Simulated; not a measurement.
# PbSe: what the fields show

```
Pb Se
1.0
     3.06635   -3.06635    0.00000
     3.06635    3.06635    0.00000
     0.00000    0.00000    6.09798
Pb Se
2 2
Cartesian
  3.0663 0.0000 3.0490
  0.0000 0.0000 0.0000
  0.0000 0.0000 3.0490
  3.0663 0.0000 0.0000
```

Space group I4/mmm; changed on purpose from its base cell (in-plane strain +0.005, out-of-plane length and atoms relaxed by PAW).

Theory: DFT, PBEsol, PAW with the program's default frozen-core files, scalar-relativistic; relaxation of cell and atoms.

The density is the valence pseudo-density of a PAW calculation; it isn't the true density close to the nuclei.

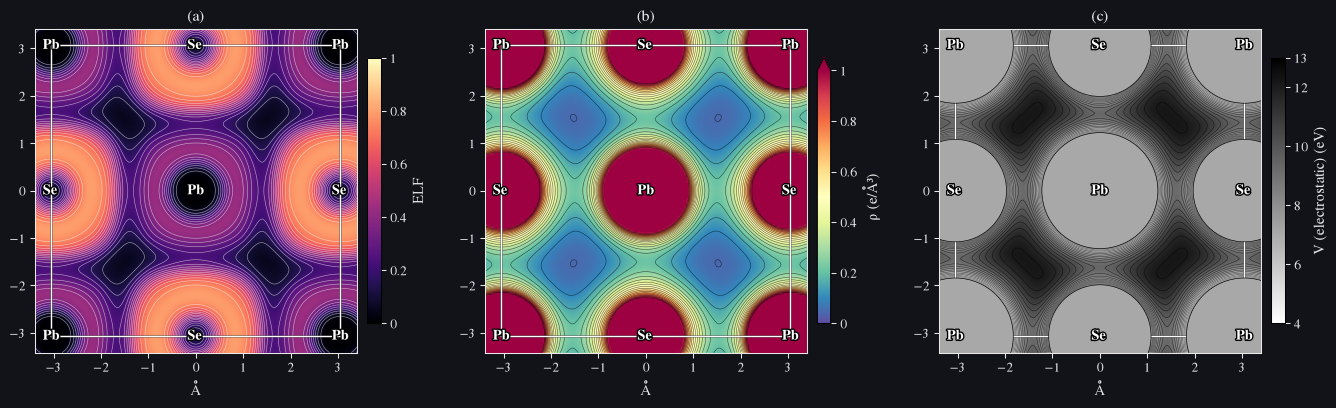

Figure 1. (a) ELF; (b) valence pseudo-density; (c) electrostatic potential energy of an electron on the (11̄0) plane of the conventional cell. Grey discs cover the atomic cores in the potential map.

Question: Interpret the plot.

Answer: Atoms in the plane: Pb and Se.
Pb–Se (3.05 Å): the density is about 0.22 e/Å³ at the midpoint; the ELF is about 0.30 at the midpoint.
Between the atoms the lowest density in this plane is 0.05 e/Å³.
Outside the cores the potential energy rises away from the atoms and is highest about 2.0 Å from the nearest atoms; its zero is arbitrary.

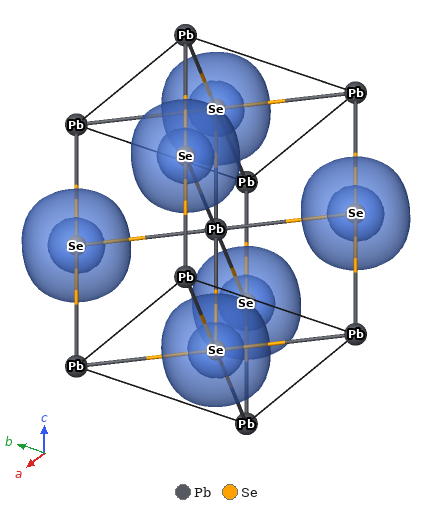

Figure 2. Isosurface of the electron localisation function at 0.7 (blue), seen at an oblique angle. Only the valence region is drawn (cores and ρ < 0.01 e/Å³ removed). Sticks mark near contacts.

Question: What do the ELF domains correspond to?

Answer: The surface consists of two regions wrapped around Se (the valence shell of each), counted in one cell of 4 atoms. Regions shared between cells count once.

The PBEsol relaxation behind this (2 atoms in its input) took 9.7 s of wall time on one thread of Intel Xeon 6975P-C (Granite Rapids), with a peak memory of 0.45 GiB. Command: `dft run input.yaml --threads 1 --pin off --max-ram 3072MiB --backend cpu --events-out ev --progress --plain --runs-dir out`. The host was shared, so the time is rough. The program was a development build.
